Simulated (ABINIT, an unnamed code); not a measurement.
# Excitons of BaO (Fm-3m): kernels and approximations, part 2 of 2

Aim: the absorption spectrum of BaO (Fm-3m) with electron-hole interaction, and what each part of the kernel does.

ABINIT 10.8.3 and the unnamed code; PBE and many-body steps on it, plane waves. Known limits of the many-body steps: not at the basis limit; no spin-orbit coupling; bindings not settled in the k mesh.

So far. Step 4 (Self-energy, 6×6×6 mesh, 120 bands, screening to 179.6 …): The gap on the mesh goes from 1.94 eV to 2.91 eV, a correction of +0.97 eV. Step 6 (Dielectric constant by perturbation theory): The field response gives a mean ε∞ of 4.21, which the model screening below takes as its input.

The database entry behind the starting cell differs from later determinations by our own check (about 0.7 % short), so it need not match the best structure at ambient conditions.

**7. Model screening**

This step: ABINIT 10.8.3; Bethe-Salpeter equation on PBE with a scissors shift, plane waves, norm-conserving pseudopotentials.

run.abi reads:

```
acell 3*1.0 Angstrom
rprim 
  -0.000000000000 2.750000000000 2.750000000000
  2.750000000000 -0.000000000000 2.750000000000
  2.750000000000 2.750000000000 -0.000000000000
ntypat 2
znucl 56 8
natom 2
typat 1 2
xred 
  0.000000000000 0.000000000000 0.000000000000
  0.500000000000 0.500000000000 0.500000000000
pp_dirpath "pseudos"
pseudos "Ba.upf, O.upf"
ecut 36
ngkpt 6 6 6
nshiftk 1
shiftk 0 0 0
kptopt 1
chksymbreak 0
istwfk *1
occopt 1
irdwfk 1
optdriver 99
bs_calctype 1
mbpt_sciss 0.971 eV
bs_loband 6
nband 11
bs_exchange_term 1
bs_coulomb_term 21
bs_coupling 0
bs_algorithm 2
bs_freq_mesh 0 9 0.05 eV
zcut 0.15 eV
ecuteps 4
ecutwfn 18
inclvkb 2
mdf_epsinf 4.2
irdden 1
bs_haydock_niter 300
bs_haydock_tol -0.02 0
indata_prefix "in"
outdata_prefix "out"
tmpdata_prefix "tmp"
```

Launch:

```
$ OMP_NUM_THREADS=1 mpirun -n 4 abinit run.abi > log
```

Numbers of over 12 decimals in the logs are rounded to 6 here.

Log:

```text
.Version 10.8.3 of ABINIT. v10.8.2 released Aug 2026.

 Symmetries : space group Fm -3 m (#225); Bravais cF (face-center cubic)
[... echo of the input left out ...]
== DATASET  1 ==================================================================
-   mpi_nproc: 4, omp_nthreads: 1 (-1 if OMP is not activated)

--- !DatasetInfo
iteration_state: {dtset: 1, }
dimensions: {natom: 2, nkpt: 16, mband: 11, nsppol: 1, nspinor: 1, nspden: 1, mpw: 1034, }
cutoff_energies: {ecut:  18.0, pawecutdg:  -1.0, }
electrons: {nelect:   1.60000000E+01, charge:   0.00000000E+00, occopt:   1.00000000E+00, tsmear:   1.00000000E-02, }

 Exciton: Calculation of dielectric properties by solving the Bethe-Salpeter equation
 in frequency domain and reciprocal space on a transitions basis set.
 Based on a program developed by L. Reining, V. Olevano, F. Sottile,
 S. Albrecht, and G. Onida. Incorporated in ABINIT by M. Giantomassi.

.Using double precision arithmetic ; gwpc =  8

[... cell and pseudopotentials left out ...]
--------------------------------------------------------------------------------

 ==== K-mesh for the wavefunctions ====
 Number of points in the irreducible wedge :    16
[... list of points left out ...]
 Together with 48 symmetry operations and time-reversal symmetry
 yields   216 points in the full Brillouin Zone.

 ==== Q-mesh for the screening function ====
 Number of points in the irreducible wedge :    16
[... list of points left out ...]
 Together with 48 symmetry operations and time-reversal symmetry
 yields   216 points in the full Brillouin Zone.

 vcoul_init : cutoff-mode = AUXILIARY_FUNCTION
 q-points for optical limit:   1
     1)      0.000010    0.000020    0.000030
 setmesh: FFT mesh size selected  =    24x   24x   24
[...]
q = (  0.000000  0.000000  0.955039) [r.l.u.]
 q = (  0.000000  0.827088  0.827088) [r.l.u.]
 q = (  0.827088  0.000000  0.827088) [r.l.u.]
 q = (  0.827088  0.827088  0.000000) [r.l.u.]
 Number of electrons calculated from density =   15.9908; Expected =   16.0000
 average of density, n =  0.056970
 r_s =    1.6122
 omega_plasma =   23.0239 [eV]

. Writing resonant excitonic Hamiltonian on file out_BSR; file size=   0.03 [Gb].
 Writing KS-RPA macroscopic dielectric function without local fields to file: out_RPA_NLF_MDF
 Writing GW-RPA macroscopic dielectric function without local fields to file: out_GW_NLF_MDF
 >>> Haydock algorithm converged twice within haydock_tol=  -2.00E-02 after less than 100 iterations.
 >>> Haydock algorithm converged twice within haydock_tol=  -2.00E-02 after less than 100 iterations.
 >>> Haydock algorithm converged twice within haydock_tol=  -2.00E-02 after less than 100 iterations.
 >>> Haydock algorithm converged twice within haydock_tol=  -2.00E-02 after less than 100 iterations.
 >>> Haydock algorithm converged twice within haydock_tol=  -2.00E-02 after less than 100 iterations.
 >>> Haydock algorithm converged twice within haydock_tol=  -2.00E-02 after less than 100 iterations.
 Writing EXC Macroscopic dielectric function to file: out_EXC_MDF

 Macroscopic dielectric function:
 omega [eV] <KS_RPA_nlf>  <GW_RPA_nlf>  <BSE>
   0.0000   2.8328   0.0000   2.5491   0.0000   2.8098   0.0000
   0.0500   2.8331   0.0012   2.5492   0.0006   2.8100   0.0011
   0.1000   2.8337   0.0025   2.5496   0.0013   2.8106   0.0022
[...]
0.4000   2.8460   0.0101   2.5559   0.0051   2.8215   0.0089
   0.4500   2.8496   0.0115   2.5577   0.0058   2.8246   0.0101

== END DATASET(S) ==============================================================
================================================================================

 -outvars: echo values of variables after computation  --------
           etotal      0.0000000000E+00
            nband          11
             nkpt          16
          spgroup         225
 [... the other variables as echoed above ...]

 Calculation completed.
```

Numbers from this step:

| Property | Result |
| --- | --- |
| direct gap of the transition levels | 2.909 eV |
| transitions in the window | 1944 |
| Coulomb term of one mesh cell | 0.4678 eV |

The ε₂ has structure finer than the step of the table below, so its rows give means over 0.5 eV, whole bins alone (the curve runs from 0 to 9 eV). Peaks (eV: height): BSE 3.20: 1.51, 3.75: 1.67, 4.55: 2.76, 5.50: 5.22, 6.65: 4.73, 7.55: 3.89, 8.10: 4.13; no electron-hole interaction 4.30: 1.51, 5.30: 2.03, 6.10: 2.71, 7.50: 5.24, 8.10: 4.66, 8.65: 5.25; Kohn-Sham, no shift 3.30: 1.51, 4.35: 2.02, 5.10: 2.69, 6.55: 5.30, 7.10: 4.67, 7.65: 5.21.

Mean over the three Cartesian directions of q; broadening 0.15 eV; transition window only. Limits: finite bands, cutoff and mesh; no spin-orbit coupling; exciton not shown settled in the k mesh. The ε₂ by photon energy; means over each step:

```
photon energy (eV)     BSE  no electron-hole interaction  Kohn-Sham, no shift
               0.5  0.0114                       0.00647               0.0131
               1.0  0.0255                        0.0139               0.0310
               1.5  0.0483                        0.0237               0.0724
               2.0   0.109                        0.0400                0.374
               2.5   0.583                        0.0832                0.554
               3.0   0.900                         0.400                0.770
               3.5    1.07                         0.583                0.975
               4.0    1.09                         0.802                 1.20
               4.5    2.03                         0.928                 1.50
               5.0    1.75                          1.28                 2.17
               5.5    3.70                          1.47                 2.11
               6.0    2.27                          2.21                 3.26
               6.5    4.17                          2.13                 4.50
               7.0    3.47                          3.36                 4.29
               7.5    3.55                          4.47                 4.51
               8.0    3.53                          4.33                 3.74
               8.5    2.53                          4.52                 1.51
```

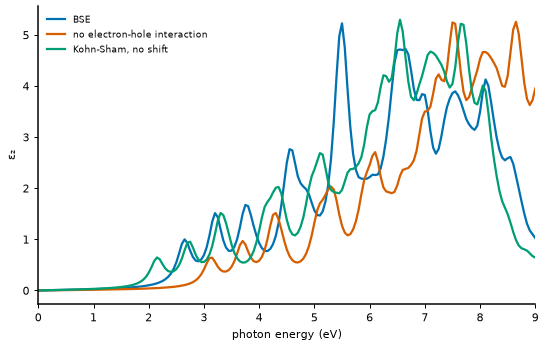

ε₂ against photon energy.

**8. Empty states on the mesh, 6×6×6 mesh, 22 bands**

This step: DFT, PBE, plane waves, norm-conserving pseudopotentials.

run.abi reads:

```
acell 3*1.0 Angstrom
rprim 
  -0.000000000000 2.750000000000 2.750000000000
  2.750000000000 -0.000000000000 2.750000000000
  2.750000000000 2.750000000000 -0.000000000000
ntypat 2
znucl 56 8
natom 2
typat 1 2
xred 
  0.000000000000 0.000000000000 0.000000000000
  0.500000000000 0.500000000000 0.500000000000
pp_dirpath "pseudos"
pseudos "Ba.upf, O.upf"
ecut 36
ngkpt 6 6 6
nshiftk 1
shiftk 0.11 0.21 0.31
kptopt 3
chksymbreak 0
iscf -2
irdden 1
istwfk *1
nband 22
nbdbuf 4
tolwfr 1e-09
nstep 60
prtvol 0
indata_prefix "in"
outdata_prefix "out"
tmpdata_prefix "tmp"
```

Log:

```text
.Version 10.8.3 of ABINIT. v10.8.2 released Aug 2026.

 Symmetries : space group Fm -3 m (#225); Bravais cF (face-center cubic)
[... echo of the input left out ...]
== DATASET  1 ==================================================================
-   mpi_nproc: 4, omp_nthreads: 1 (-1 if OMP is not activated)

--- !DatasetInfo
iteration_state: {dtset: 1, }
dimensions: {natom: 2, nkpt: 216, mband: 22, nsppol: 1, nspinor: 1, nspden: 1, mpw: 2912, }
cutoff_energies: {ecut:  36.0, pawecutdg:  -1.0, }
[...]
-0.73961   -0.34088   -0.16896   -0.16882   -0.16842    0.19330    0.19531    0.19597
   0.34990    0.38283    0.38648    0.38729    0.47137    0.47308    0.56630    0.87483
   0.87739    0.87813    1.06940    1.07415    1.09061    1.12837
 prteigrs : prtvol=0 or 1, do not print more k-points.

== END DATASET(S) ==============================================================
================================================================================

 -outvars: echo values of variables after computation  --------
            nband          22
             nkpt         216
          spgroup         225
 [... the other variables as echoed above ...]

 Calculation completed.
```

This step gave:

```
gap                                                           : 1.982 eV
k of the valence top                                          : -0.4817, -0.465, 0.0517
k of the conduction bottom                                    : 0.0183, -0.465, -0.4483
least direct gap                                              : 2.025 eV
k points computed                                             : 216
lowest point of the top converged band, above the valence top : 15.17 eV
```

On this mesh the gap is 1.982 eV.

**9. Shifted k mesh (6×6×6)**

This step: Bethe-Salpeter equation on PBE with a scissors shift, plane waves, norm-conserving pseudopotentials.

Changes to run.abi since step 8:

```diff
@@ -20,10 +20,23 @@
 chksymbreak 0
-iscf -2
+istwfk *1
+occopt 1
+irdwfk 1
+optdriver 99
+bs_calctype 1
+mbpt_sciss 0.971 eV
+bs_loband 6
+nband 12
+bs_exchange_term 1
+bs_coulomb_term 21
+bs_coupling 0
+bs_algorithm 2
+bs_freq_mesh 0 9 0.05 eV
+zcut 0.15 eV
+ecuteps 3
+ecutwfn 18
+inclvkb 2
+mdf_epsinf 4.2
 irdden 1
-istwfk *1
-nband 22
-nbdbuf 4
-tolwfr 1e-09
-nstep 60
-prtvol 0
+bs_haydock_niter 300
+bs_haydock_tol -0.02 0
 indata_prefix "in"
```

Log:

```text
.Version 10.8.3 of ABINIT. v10.8.2 released Aug 2026.

 Symmetries : space group Fm -3 m (#225); Bravais cF (face-center cubic)
[... echo of the input left out ...]
== DATASET  1 ==================================================================
-   mpi_nproc: 4, omp_nthreads: 1 (-1 if OMP is not activated)

--- !DatasetInfo
iteration_state: {dtset: 1, }
dimensions: {natom: 2, nkpt: 216, mband: 12, nsppol: 1, nspinor: 1, nspden: 1, mpw: 1036, }
cutoff_energies: {ecut:  18.0, pawecutdg:  -1.0, }
electrons: {nelect:   1.60000000E+01, charge:   0.00000000E+00, occopt:   1.00000000E+00, tsmear:   1.00000000E-02, }

 Exciton: Calculation of dielectric properties by solving the Bethe-Salpeter equation
 in frequency domain and reciprocal space on a transitions basis set.
 Based on a program developed by L. Reining, V. Olevano, F. Sottile,
 S. Albrecht, and G. Onida. Incorporated in ABINIT by M. Giantomassi.

.Using double precision arithmetic ; gwpc =  8

[... cell and pseudopotentials left out ...]
--------------------------------------------------------------------------------

 ==== K-mesh for the wavefunctions ====
 Number of points in the irreducible wedge :   216
[... list of points left out ...]
 Together with 48 symmetry operations and time-reversal symmetry
 yields   216 points in the full Brillouin Zone.

 ==== Q-mesh for the screening function ====
 Number of points in the irreducible wedge :    16
[... list of points left out ...]
 Together with 48 symmetry operations and time-reversal symmetry
 yields   216 points in the full Brillouin Zone.

 vcoul_init : cutoff-mode = AUXILIARY_FUNCTION
 q-points for optical limit:   1
     1)      0.000010    0.000020    0.000030
 setmesh: FFT mesh size selected  =    20x   20x   20
[...]
q = (  0.955039  0.000000  0.000000) [r.l.u.]
 q = (  0.000000  0.955039  0.000000) [r.l.u.]
 q = (  0.000000  0.000000  0.955039) [r.l.u.]
 q = (  0.000000  0.827088  0.827088) [r.l.u.]
 q = (  0.827088  0.000000  0.827088) [r.l.u.]
 q = (  0.827088  0.827088  0.000000) [r.l.u.]
 Number of electrons calculated from density =   15.9908; Expected =   16.0000
 average of density, n =  0.056970
 r_s =    1.6122
 omega_plasma =   23.0239 [eV]

. Writing resonant excitonic Hamiltonian on file out_BSR; file size=   0.05 [Gb].
 Writing KS-RPA macroscopic dielectric function without local fields to file: out_RPA_NLF_MDF
 Writing GW-RPA macroscopic dielectric function without local fields to file: out_GW_NLF_MDF
 >>> Haydock algorithm converged twice within haydock_tol=  -2.00E-02 after 136 iterations.
 >>> Haydock algorithm converged twice within haydock_tol=  -2.00E-02 after 160 iterations.
 >>> Haydock algorithm converged twice within haydock_tol=  -2.00E-02 after 173 iterations.
 >>> Haydock algorithm converged twice within haydock_tol=  -2.00E-02 after 117 iterations.
 >>> Haydock algorithm converged twice within haydock_tol=  -2.00E-02 after 134 iterations.
 >>> Haydock algorithm converged twice within haydock_tol=  -2.00E-02 after 158 iterations.
 Writing EXC Macroscopic dielectric function to file: out_EXC_MDF

 Macroscopic dielectric function:
 omega [eV] <KS_RPA_nlf>  <GW_RPA_nlf>  <BSE>
   0.0000   3.1341   0.0000   2.8217   0.0000   3.2621   0.0000
   0.0500   3.1343   0.0013   2.8218   0.0007   3.2624   0.0014
   0.1000   3.1350   0.0025   2.8221   0.0013   3.2631   0.0028
[...]
0.4000   3.1476   0.0103   2.8288   0.0054   3.2769   0.0113
   0.4500   3.1512   0.0117   2.8307   0.0061   3.2809   0.0128

== END DATASET(S) ==============================================================
================================================================================

 -outvars: echo values of variables after computation  --------
           etotal      0.0000000000E+00
            nband          12
             nkpt         216
          spgroup         225
 [... the other variables as echoed above ...]

 Calculation completed.
```

This step gave:

```
direct gap of the transition levels : 2.995 eV
transitions in the window           : 2592
Coulomb term of one mesh cell       : 0.4678 eV
```

**10. Empty states on the mesh, 8×8×8 mesh, 22 bands**

This step: DFT, PBE, plane waves, norm-conserving pseudopotentials.

run.abi reads:

```
acell 3*1.0 Angstrom
rprim 
  -0.000000000000 2.750000000000 2.750000000000
  2.750000000000 -0.000000000000 2.750000000000
  2.750000000000 2.750000000000 -0.000000000000
ntypat 2
znucl 56 8
natom 2
typat 1 2
xred 
  0.000000000000 0.000000000000 0.000000000000
  0.500000000000 0.500000000000 0.500000000000
pp_dirpath "pseudos"
pseudos "Ba.upf, O.upf"
ecut 36
ngkpt 8 8 8
nshiftk 1
shiftk 0.11 0.21 0.31
kptopt 3
chksymbreak 0
iscf -2
irdden 1
istwfk *1
nband 22
nbdbuf 4
tolwfr 1e-09
nstep 60
prtvol 0
indata_prefix "in"
outdata_prefix "out"
tmpdata_prefix "tmp"
```

Log:

```text
.Version 10.8.3 of ABINIT. v10.8.2 released Aug 2026.

 Symmetries : space group Fm -3 m (#225); Bravais cF (face-center cubic)
[... echo of the input left out ...]
== DATASET  1 ==================================================================
-   mpi_nproc: 4, omp_nthreads: 1 (-1 if OMP is not activated)

--- !DatasetInfo
iteration_state: {dtset: 1, }
dimensions: {natom: 2, nkpt: 512, mband: 22, nsppol: 1, nspinor: 1, nspden: 1, mpw: 2912, }
cutoff_energies: {ecut:  36.0, pawecutdg:  -1.0, }
[...]
-0.73970   -0.34064   -0.16881   -0.16873   -0.16850    0.19449    0.19564    0.19602
   0.34849    0.38375    0.38582    0.38628    0.47089    0.47186    0.56417    0.87604
   0.87749    0.87790    1.07875    1.08147    1.09235    1.12874
 prteigrs : prtvol=0 or 1, do not print more k-points.

== END DATASET(S) ==============================================================
================================================================================

 -outvars: echo values of variables after computation  --------
            nband          22
             nkpt         512
          spgroup         225
 [... the other variables as echoed above ...]

 Calculation completed.
```

Numbers from this step:

* gap: 1.963 eV
* k of the valence top: -0.4862, -0.4737, 0.0388
* k of the conduction bottom: 0.0138, -0.4737, -0.4612
* least direct gap: 1.987 eV
* k points computed: 512
* lowest point of the top converged band, above the valence top: 15.11 eV

On this mesh the gap is 1.963 eV.

**11. Denser, shifted k mesh (8×8×8)**

This step: Bethe-Salpeter equation on PBE with a scissors shift, plane waves, norm-conserving pseudopotentials.

Changes to run.abi since step 10:

```diff
@@ -20,10 +20,23 @@
 chksymbreak 0
-iscf -2
+istwfk *1
+occopt 1
+irdwfk 1
+optdriver 99
+bs_calctype 1
+mbpt_sciss 0.971 eV
+bs_loband 6
+nband 12
+bs_exchange_term 1
+bs_coulomb_term 21
+bs_coupling 0
+bs_algorithm 2
+bs_freq_mesh 0 9 0.05 eV
+zcut 0.15 eV
+ecuteps 3
+ecutwfn 18
+inclvkb 2
+mdf_epsinf 4.2
 irdden 1
-istwfk *1
-nband 22
-nbdbuf 4
-tolwfr 1e-09
-nstep 60
-prtvol 0
+bs_haydock_niter 300
+bs_haydock_tol -0.02 0
 indata_prefix "in"
```

Log:

```text
.Version 10.8.3 of ABINIT. v10.8.2 released Aug 2026.

 Symmetries : space group Fm -3 m (#225); Bravais cF (face-center cubic)
[... echo of the input left out ...]
== DATASET  1 ==================================================================
-   mpi_nproc: 4, omp_nthreads: 1 (-1 if OMP is not activated)

--- !DatasetInfo
iteration_state: {dtset: 1, }
dimensions: {natom: 2, nkpt: 512, mband: 12, nsppol: 1, nspinor: 1, nspden: 1, mpw: 1039, }
cutoff_energies: {ecut:  18.0, pawecutdg:  -1.0, }
[...]
0.0500   3.1301   0.0012   2.8195   0.0007   3.2568   0.0014
   0.1000   3.1307   0.0025   2.8198   0.0013   3.2575   0.0027
[...]
0.4000   3.1430   0.0101   2.8264   0.0053   3.2711   0.0111
   0.4500   3.1466   0.0114   2.8283   0.0060   3.2750   0.0125

== END DATASET(S) ==============================================================
================================================================================

 -outvars: echo values of variables after computation  --------
           etotal      0.0000000000E+00
            nband          12
             nkpt         512
          spgroup         225
 [... the other variables as echoed above ...]

 Calculation completed.
```

Numbers from this step:

| Item | Value |
| --- | --- |
| direct gap of the transition levels | 2.958 eV |
| transitions in the window | 6144 |
| Coulomb term of one mesh cell | 0.3509 eV |

**12. The runs together**

| run | mesh | transitions | broadening (eV) | direct gap (eV) | lowest state (eV) | binding (eV) | mesh cell's term (eV) | tallest peak (eV) | height |
| --- | --- | --- | --- | --- | --- | --- | --- | --- | --- |
| RPA with local fields (no direct term) | 6×6×6 | 1944 | 0.15 | 2.909 | - | - | - | 8.65 | 5.60 |
| model screening | 6×6×6 | 1944 | 0.15 | 2.909 | - | - | 0.468 | 5.50 | 5.22 |
| shifted k mesh (6×6×6) | 6×6×6 | 2592 | 0.15 | 2.995 | - | - | 0.468 | 6.45 | 7.01 |
| denser, shifted k mesh (8×8×8) | 8×8×8 | 6144 | 0.15 | 2.958 | - | - | 0.351 | 6.60 | 6.09 |

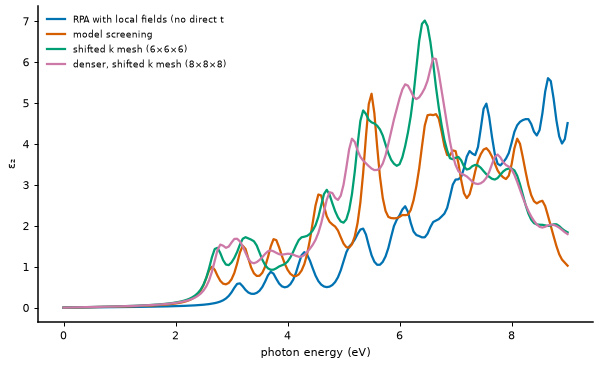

The spectra of the runs.

**13. What came out**

```json
{"RPA with local fields (no direct term)": "tallest peak 8.7 eV", "model screening": "tallest peak 5.5 eV", "shifted k mesh (6×6×6)": "tallest peak 6.5 eV", "denser, shifted k mesh (8×8×8)": "tallest peak 6.6 eV"}
```

What this shows: Model screening, against «RPA with local fields (no direct term)»: the tallest peak goes from 8.65 eV to 5.50 eV (keys changed: bs_coulomb_term, irdscr, mdf_epsinf and irdden). Shifted k mesh (6×6×6), against «model screening (6×6×6)»: the tallest peak goes from 5.50 eV to 6.45 eV (keys changed: shiftk, kptopt, nband and ecuteps). Denser, shifted k mesh (8×8×8), against «shifted k mesh (6×6×6)»: the tallest peak goes from 6.45 eV to 6.60 eV (keys changed: ngkpt). A rigid shift treats all transitions alike. In the G0W0 table the openings from the upper filled bands to the empty bands at the same k run from +0.96 to +1.37 eV (median +1.27), where the shift is +0.97 eV, so peaks stand off by such differences. Lines within a few meV of each other can be one level split by numerical noise, or distinct levels. Screening is static and electronic alone, and only transitions inside the band window count. The many-body steps are scalar-relativistic: spin-orbit coupling is not in them.

[Paths, hosts, dates, memory and timing lines, banners, echoed tables and standing remarks are left out of the program output.]

[Logs are printed without paths, hosts, clocks, repeated set-up lines and the standing remarks that a program may print on its own settings, such as how far it seeks lower states.]

[Runs of the session that timed out or met a known fault of the program may be left out.]

[Hosts, paths, dates, database ids (printed as entryN), source tags and the programs' standing remarks are cut or masked in the printed files.]

[G0W0 gaps are taken among the corrected bands and points alone; a level outside them can change the order at an edge.]

[Where the unnamed code stands beside ABINIT at settings called matched, ABINIT's density can come from a denser mesh and the files from another edition; pairs whose starting gaps differed by over 0.03 eV were left out, so agreement reads better than it is.]
